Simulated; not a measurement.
**Field-gradient calculation of K3YV2O8**

The run: field-gradient calculation of K3YV2O8 (14 atoms in the cell). Method and program: DFT, PBE, plane waves, PAW, no spin polarisation.

The structure derives from an entry of the Crystallography Open Database. Figures and captions count atoms from 1; the log counts them from 0 in places.

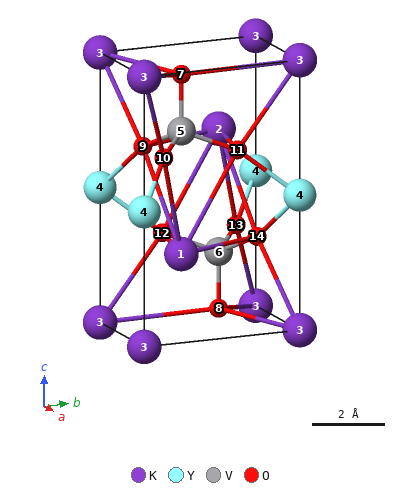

The input geometry (ball-and-stick view of the cell of the calculation, seen slightly off an axis; atoms are numbered from 1 in the order of the input).

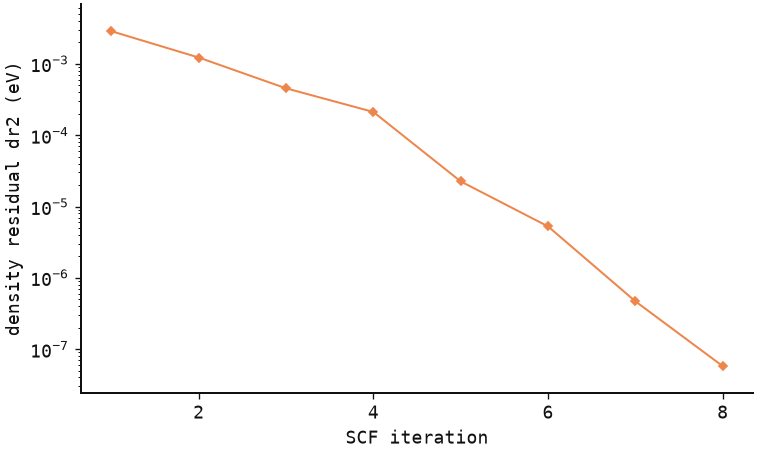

Convergence of the self-consistent field: density residual dr2 against the SCF iteration. The residual falls at every step.

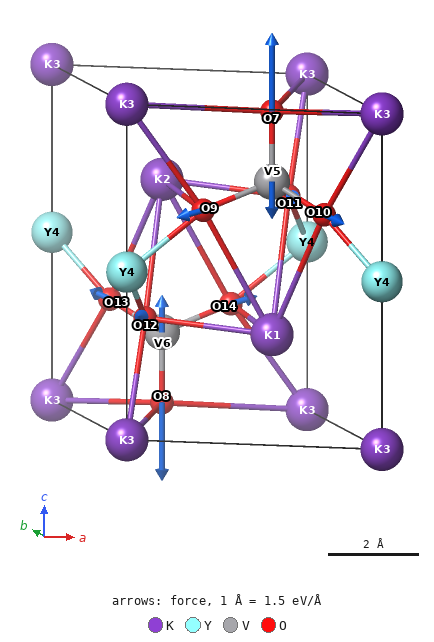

Forces on the atoms as blue arrows (ball-and-stick view of the cell of the calculation, seen slightly off an axis; atoms are numbered from 1 in the order of the input); the smallest are left out. The largest act on O7, O8 (2.69 eV/Å); V5, V6 (1.29 eV/Å); O9, O10, O11, O12, O13, O14 (0.98 eV/Å). The geometry is not a stationary point of this energy.

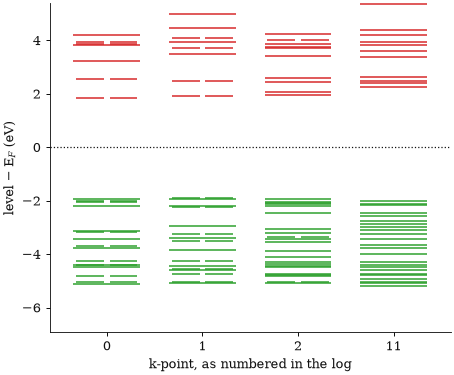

Kohn–Sham levels near the Fermi level (dotted) at the few k-points that the log prints; levels within 0.02 eV of each other stand side by side. Among these points the highest filled and lowest empty levels are 3.74 eV apart; the gap on the full mesh, 3.69 eV, has an edge at a point that isn't printed.

These pictures come from the run below.

### Input
```yaml
crystal:
  lattice:
    - [5.8889012989, 0.0, 0.0]
    - [-2.9444506494, 5.0999381252, 0.0]
    - [0.0, 0.0, 7.6295]
  atoms:
    - { symbol: K, position: [0.6666666667, 0.3333333333, 0.2931] }
    - { symbol: K, position: [0.3333333333, 0.6666666667, 0.7069] }
    - { symbol: K, position: [0.0, 0.0, 0.0] }
    - { symbol: "Y", position: [0.0, 0.0, 0.5] }
    - { symbol: V, position: [0.6666666667, 0.3333333333, 0.7485] }
    - { symbol: V, position: [0.3333333333, 0.6666666667, 0.2515] }
    - { symbol: O, position: [0.6666666667, 0.3333333333, 0.9587] }
    - { symbol: O, position: [0.3333333333, 0.6666666667, 0.0413] }
    - { symbol: O, position: [0.3504, 0.1752, 0.6735] }
    - { symbol: O, position: [0.8248, 0.1752, 0.6735] }
    - { symbol: O, position: [0.8248, 0.6496, 0.6735] }
    - { symbol: O, position: [0.1752, 0.3504, 0.3265] }
    - { symbol: O, position: [0.1752, 0.8248, 0.3265] }
    - { symbol: O, position: [0.6496, 0.8248, 0.3265] }
kpoints:
  mp_grid: { grid: [5, 5, 3] }
scf:
  occupations: { method: fermi_dirac, width: 0.02 }
  mixing: { preconditioner: resta }
hamiltonian:
  xc: pbe
  pseudopotentials: { kind: paw, frozen_core: stored }
output:
  forces: true
  stress: true
  populations: true
  efg: { quadrupole_moments_barn: { K: 0.0603, V: -0.052, O: -0.02558 } }
```

Launch command:
```bash
dft run input.yaml --threads 1 --pin off --max-ram 3072MiB --backend cpu --events-out ev --progress --plain --runs-dir out
```

### Output
```
Y: output.efg is read without spin–orbit coupling, which moves field gradients at and beside such atoms by some per cent and up to a factor of two; PAW files take it under magnetization.noncollinear and magnetization.spin_orbit
Engine: dft, x86_64-unknown-linux-gnu
Pseudopotentials: kind: paw
Pseudopotential: K, paw, valence charge 9, recommended cutoff 420 eV (normal), K.paw
Pseudopotential: Y, paw, valence charge 11, recommended cutoff 420 eV (normal), Y.paw
Pseudopotential: V, paw, valence charge 13, recommended cutoff 420 eV (normal), V.paw
Pseudopotential: O, paw, valence charge 6, recommended cutoff 420 eV (normal), O.paw
Functional definition: PBE
  parameter kappa = 0.804
  parameter beta = 0.06672455060314922
  exchange = pbe_x(kappa = kappa, mu = beta*pi^2/3)
  correlation = pbe_c(beta = beta)
Crystal: 14 atoms, lattice volume = 229.137 Å³
Basis set: ecut = 420 eV, 4429 PW (Γ), exchange–correlation on 80×80×108 points (8 copies of the dense FFT grid, shifted against one another)
Bands: 70, of which v1, the nominal top of the filled ones, is band 56 counted from 1 (55 counted from 0)
Symmetry: 12 space group operations
Space group: P-3m1 (ITA 164), of the structure as read, at distance tolerance 6.1e-5 Å
k-points: 12 of 75
Non-local potential: K, projectors of the file, l = 0: 3, l = 1: 2, l = 2: 2
Non-local potential: Y, projectors of the file, l = 0: 3, l = 1: 2, l = 2: 2, l = 3: 1
Non-local potential: V, projectors of the file, l = 0: 3, l = 1: 2, l = 2: 3, l = 3: 1
Non-local potential: O, projectors of the file, l = 0: 2, l = 1: 2, l = 2: 1
PAW form: soft (Blöchl's): semilocal exchange-correlation on the pseudo side does not see the compensation charge
PAW one-centre angular grid: K, 110 points (default); XC on 64 Gauss nodes
PAW one-centre angular grid: Y, 590 points (default); XC on 64 Gauss nodes
PAW one-centre angular grid: V, 590 points (default); XC on 64 Gauss nodes
PAW one-centre angular grid: O, 110 points (default); XC on 64 Gauss nodes
Initial density: superposition of atomic densities (neutral atoms: chi_scale 0, normalization atom), corrected by the library's trained network
Initial wavefunctions: pseudopotential atomic-orbital guess
Functional: x = pbe(κ = 0.804, μ = 0.2195149727645171), c = pbe(β = 0.06672455060314922)
SCF iter   1: F=—  HF=-18842.562508 eV  |F-HF|=—  |Δ(HF+E_count)|=         —  Δρ=1.38e-3  dr2=2.88e-3  ethr=1.77e-3  ⟨swp⟩=6.3  Hψ=3139  notcnv=0  defer=1
preconditioner: resta → Resta (q_TF=auto, 2.421 Å⁻¹)  ε∞=4.0, the Penn estimate 4.041074231691882  [insulator: Δε(μ)=3.679 eV  Ē_g=13.196 eV  σ=0.020 eV  W_gap=1.00  ℏωp=23.0 eV]
SCF iter   2: F=—  HF=-18842.568323 eV  |F-HF|=—  |Δ(HF+E_count)|=   5.81e-3  Δρ=8.51e-4  dr2=1.23e-3  ethr=2.57e-6  ⟨swp⟩=2.6  Hψ=1697  notcnv=0  defer=120
SCF iter   3: F=—  HF=-18842.568671 eV  |F-HF|=—  |Δ(HF+E_count)|=   3.48e-4  Δρ=5.29e-4  dr2=4.55e-4  ethr=1.10e-6  ⟨swp⟩=2.0  Hψ=1056  notcnv=0  defer=120
SCF iter   4: F=—  HF=-18842.568955 eV  |F-HF|=—  |Δ(HF+E_count)|=   2.84e-4  Δρ=3.31e-4  dr2=2.12e-4  ethr=4.06e-7  ⟨swp⟩=2.0  Hψ=1169  notcnv=0  defer=120
SCF iter   5: F=—  HF=-18842.569005 eV  |F-HF|=—  |Δ(HF+E_count)|=   5.00e-5  Δρ=9.53e-5  dr2=2.25e-5  ethr=1.89e-7  ⟨swp⟩=2.0  Hψ=1164  notcnv=0  defer=120
SCF iter   6: F=—  HF=-18842.569367 eV  |F-HF|=—  |Δ(HF+E_count)|=   3.62e-4  Δρ=4.34e-5  dr2=5.26e-6  ethr=2.01e-8  ⟨swp⟩=2.1  Hψ=1173  notcnv=0  defer=120
SCF iter   7: F=—  HF=-18842.569369 eV  |F-HF|=—  |Δ(HF+E_count)|=   2.24e-6  Δρ=1.24e-5  dr2=4.68e-7  ethr=4.70e-9  ⟨swp⟩=2.0  Hψ=1139  notcnv=0  defer=120
SCF iter   8: F=-18842.569369 eV  HF=-18842.569369 eV  |F-HF|=9.41e-9  |Δ(HF+E_count)|=   6.33e-8  Δρ=5.98e-6  dr2=5.77e-8  ethr=8.93e-11  ⟨swp⟩=8.3  Hψ=3827  notcnv=0
SCF 1 converged in 8 iterations: F = -18842.569369 eV  dr2 = 5.77e-8
  greatest PAW one-centre occupation: 1.000 electrons in one spin orbital (limit 2), on the V atom at site 5 (counted from 0), in its partial waves of l = 0
SCF converged after 8 iterations
Free energy (F): -18842.569369 eV
Harris-Foulkes:  -18842.569369 eV  (|F-HF|=9.41e-9)
Internal energy: -18842.569369 eV  (E = F + TS)
E sigma→0 (E₀):  -18842.569369 eV
Fermi energy:    6.302728 eV
--- Per-component energies (eV) ---
  E_band       = -1104.200074
  E_kinetic    = 3154.813315
  E_local      = -9397.173345  (includes V_loc(G=0)·N_el)
  E_nonlocal   = 370.748303
  E_hartree    = 3683.429886
  E_xc         = -1436.269435
  E_vxc        = -1785.321899  (∫ρ·V_xc dr)
  E_paw        = -8656.707979  (= ΣΔE_a)
  E_vpaw       = -814.148476  (= ΣTr[D̂ρ^β])
  E_aug_tail   = 0.020122  (compensation charges beyond the density's cutoff)
  E_ewald      = -6561.430237
  E_smearing   = -0.000000  (= −TS)
  E_closure    = 0.000000  (closes the sum)
  Σ components = -18842.569369   (vs F -18842.569369, Δ=0.00e0)
--- Forces (eV/Å), atoms counted from 1 ---
  atom   1  K     -0.00000000     0.00000000     0.16209637
  atom   2  K      0.00000000    -0.00000000    -0.16209637
  atom   3  K      0.00000000    -0.00000000     0.00000000
  atom   4  Y      0.00000000     0.00000000     0.00000000
  atom   5  V      0.00000000    -0.00000000    -1.28623919
  atom   6  V     -0.00000000     0.00000000     1.28623919
  atom   7  O     -0.00000000     0.00000000     2.68873713
  atom   8  O      0.00000000    -0.00000000    -2.68873713
  atom   9  O     -0.82335902    -0.47536655    -0.22032228
  atom  10  O      0.82335902    -0.47536655    -0.22032228
  atom  11  O      0.00000000     0.95073311    -0.22032228
  atom  12  O     -0.00000000    -0.95073311     0.22032228
  atom  13  O     -0.82335902     0.47536655     0.22032228
  atom  14  O      0.82335902     0.47536655     0.22032228
  max |Σ_I F_I| component: 3.89e-16 eV/Å
--- Stress (GPa, compression-positive) ---
        6.140735      -0.000000      -0.000000
       -0.000000       6.140735       0.000000
        0.000000       0.000000       9.240902
  P = ⅓ Tr σ = 7.1741 GPa (71.741 kbar)
--- PAW observables at the nuclei: V_zz in 10²¹ V/m², potentials from the cell's mean, atoms counted from 1 ---
  atom   1  K  V_zz =    -0.424081   η = 0.0000   by run symmetry: allowed   C_q = -0.6183 MHz
            electrostatic potential = -2065.642432 V   contact ρ = none
  atom   2  K  V_zz =    -0.424081   η = 0.0000   by run symmetry: allowed   C_q = -0.6183 MHz
            electrostatic potential = -2065.642432 V   contact ρ = none
  atom   3  K  V_zz =    -1.314783   η = 0.0000   by run symmetry: allowed   C_q = -1.9170 MHz
            electrostatic potential = -2065.156545 V   contact ρ = none
  atom   4  Y  V_zz =    -2.106208   η = 0.0000   by run symmetry: allowed
            electrostatic potential = -5712.062252 V   contact ρ = none
  atom   5  V  V_zz =    -2.057932   η = 0.0000   by run symmetry: allowed   C_q = +2.5875 MHz
            electrostatic potential = -2687.049411 V   contact ρ = none
  atom   6  V  V_zz =    -2.057932   η = 0.0000   by run symmetry: allowed   C_q = +2.5875 MHz
            electrostatic potential = -2687.049411 V   contact ρ = none
  atom   7  O  V_zz =    -0.287795   η = 0.0000   by run symmetry: allowed   C_q = +0.1780 MHz
            electrostatic potential = -621.275826 V   contact ρ = none
  atom   8  O  V_zz =    -0.287795   η = 0.0000   by run symmetry: allowed   C_q = +0.1780 MHz
            electrostatic potential = -621.275826 V   contact ρ = none
  atom   9  O  V_zz =    -1.738824   η = 0.4938   by run symmetry: allowed   C_q = +1.0755 MHz
            electrostatic potential = -621.119648 V   contact ρ = none
  atom  10  O  V_zz =    -1.738824   η = 0.4938   by run symmetry: allowed   C_q = +1.0755 MHz
            electrostatic potential = -621.119648 V   contact ρ = none
  atom  11  O  V_zz =    -1.738824   η = 0.4938   by run symmetry: allowed   C_q = +1.0755 MHz
            electrostatic potential = -621.119648 V   contact ρ = none
  atom  12  O  V_zz =    -1.738824   η = 0.4938   by run symmetry: allowed   C_q = +1.0755 MHz
            electrostatic potential = -621.119648 V   contact ρ = none
  atom  13  O  V_zz =    -1.738824   η = 0.4938   by run symmetry: allowed   C_q = +1.0755 MHz
            electrostatic potential = -621.119648 V   contact ρ = none
  atom  14  O  V_zz =    -1.738824   η = 0.4938   by run symmetry: allowed   C_q = +1.0755 MHz
            electrostatic potential = -621.119648 V   contact ρ = none
--- Band table (eV; the first three rows and the last of 12) ---
  k-point 0: bands = ["-58.6340", "-58.6340", "-34.9131", "-32.7484", "-32.7481", "-32.6129", "-32.6129", "-32.6128", "-32.6128", "-23.5774", "-23.2276", "-23.2242", "-15.4186", "-15.3848", "-15.3848", "-11.7812", "-11.2984", "-11.2984", "-11.2341", "-11.0217", "-10.8080", "-10.7704", "-10.7704", "-7.0706", "-7.0706", "-7.0369", "-6.8096", "-6.8096", "-6.7763", "-6.7763", "-6.7336", "-6.7117", "1.2012", "1.2551", "1.2551", "1.4986", "1.4986", "1.8356", "1.8799", "1.8799", "1.9144", "2.0355", "2.0355", "2.5271", "2.5961", "2.5961", "2.8670", "3.1403", "3.1403", "3.1806", "4.1030", "4.2652", "4.2652", "4.2944", "4.2944", "4.3512", "8.1307", "8.1307", "8.8428", "8.8428", "9.5159", "10.1266", "10.1743", "10.1743", "10.2287", "10.2287", "10.4957", "11.7467", "11.7467", "11.8707"]
  k-point 1: bands = ["-58.6340", "-58.6340", "-34.9131", "-32.7483", "-32.7481", "-32.6129", "-32.6129", "-32.6129", "-32.6129", "-23.5775", "-23.2275", "-23.2242", "-15.4172", "-15.3848", "-15.3848", "-11.7844", "-11.3004", "-11.3004", "-11.2951", "-10.9392", "-10.8314", "-10.7681", "-10.7681", "-7.0731", "-7.0731", "-7.0456", "-6.8022", "-6.8022", "-6.7818", "-6.7818", "-6.7218", "-6.6935", "1.2090", "1.2693", "1.2693", "1.5461", "1.5461", "1.7088", "1.7554", "1.7554", "1.8545", "2.0400", "2.0400", "2.4615", "2.7820", "2.7820", "2.8908", "3.0651", "3.0651", "3.3638", "4.0809", "4.0809", "4.1041", "4.3500", "4.3897", "4.3897", "8.2204", "8.2204", "8.7992", "8.7992", "9.7915", "10.0040", "10.0040", "10.2456", "10.4058", "10.4058", "10.7750", "11.3024", "11.7340", "11.7340"]
  k-point 2: bands = ["-58.6340", "-58.6340", "-34.9131", "-32.7484", "-32.7481", "-32.6129", "-32.6129", "-32.6128", "-32.6128", "-23.5773", "-23.2272", "-23.2242", "-15.4142", "-15.3908", "-15.3854", "-11.7199", "-11.4875", "-11.2979", "-11.0766", "-11.0351", "-10.8163", "-10.8018", "-10.7751", "-7.0712", "-7.0672", "-7.0370", "-6.7957", "-6.7710", "-6.7693", "-6.7517", "-6.7264", "-6.7141", "1.2130", "1.2528", "1.2588", "1.4788", "1.5166", "1.5590", "1.8322", "1.8526", "1.9415", "2.0166", "2.2068", "2.4351", "2.7743", "2.8560", "2.9491", "2.9598", "3.0938", "3.2311", "3.8551", "4.0992", "4.1735", "4.2305", "4.2716", "4.3798", "8.2713", "8.3587", "8.7486", "8.8943", "9.7170", "10.0184", "10.0439", "10.1715", "10.3177", "10.3180", "10.5534", "11.7774", "11.8021", "12.0133"]
  k-point 11: bands = ["-58.6340", "-58.6340", "-34.9131", "-32.7483", "-32.7483", "-32.6129", "-32.6129", "-32.6129", "-32.6128", "-23.5770", "-23.2256", "-23.2248", "-15.4053", "-15.3975", "-15.3911", "-11.6661", "-11.4913", "-11.4116", "-11.1072", "-10.9888", "-10.8323", "-10.8030", "-10.7724", "-7.0697", "-7.0618", "-7.0380", "-6.7449", "-6.7438", "-6.7162", "-6.7096", "-6.7046", "-6.6993", "1.1223", "1.2043", "1.2515", "1.3894", "1.5084", "1.5753", "1.6960", "1.8166", "1.8850", "1.9950", "2.3197", "2.5254", "2.6483", "2.8633", "3.0510", "3.1970", "3.2995", "3.4160", "3.5320", "3.7125", "3.8553", "4.1232", "4.1721", "4.2963", "8.5547", "8.7143", "8.7780", "8.9155", "9.6708", "9.9168", "10.1201", "10.2218", "10.5044", "10.6720", "11.6540", "11.7543", "11.8503", "12.0194"]
--- Löwdin populations: 14 sites ---
  site symbol       q [e]
     0      K      8.1817
     1      K      8.1817
     2      K      8.1521
     3      Y      9.9233
     4      V     11.7099
     5      V     11.7099
     6      O      6.6541
     7      O      6.6541
     8      O      6.7290
     9      O      6.7290
    10      O      6.7290
    11      O      6.7290
    12      O      6.7290
    13      O      6.7290
  spilling = 0.004098 (of n_electrons = 112.000000)
```

### Results in brief

```csv
quantity,value
outcome,converged
space group (tolerance 0.01 Å),P-3m1 (164)
electrons treated,112
free energy,−18842.5694 eV
Fermi energy,6.303 eV
gap on the k-point mesh,3.69 eV
pressure,7.17 GPa
field gradient V_zz (10²¹ V/m²),"K −0.42, K −0.42, K −1.31, Y −2.11, V −2.06, V −2.06, O −0.29, O −0.29 (the first 8 of 14 sites)"
"largest force (length of the vector), held atoms and coordinates included",2.689 eV/Å
hardware,"1 thread of Intel Xeon (Granite Rapids), 64 GiB of memory available, shared host"
wall time,13 s
peak memory,0.57 GiB
```

Settings chosen away from the usual ones: scf.mixing.preconditioner = "resta". The program warns: the field gradients leave out spin–orbit coupling. The cell is under a pressure of 7.2 GPa at this level, so it is not at its equilibrium volume.
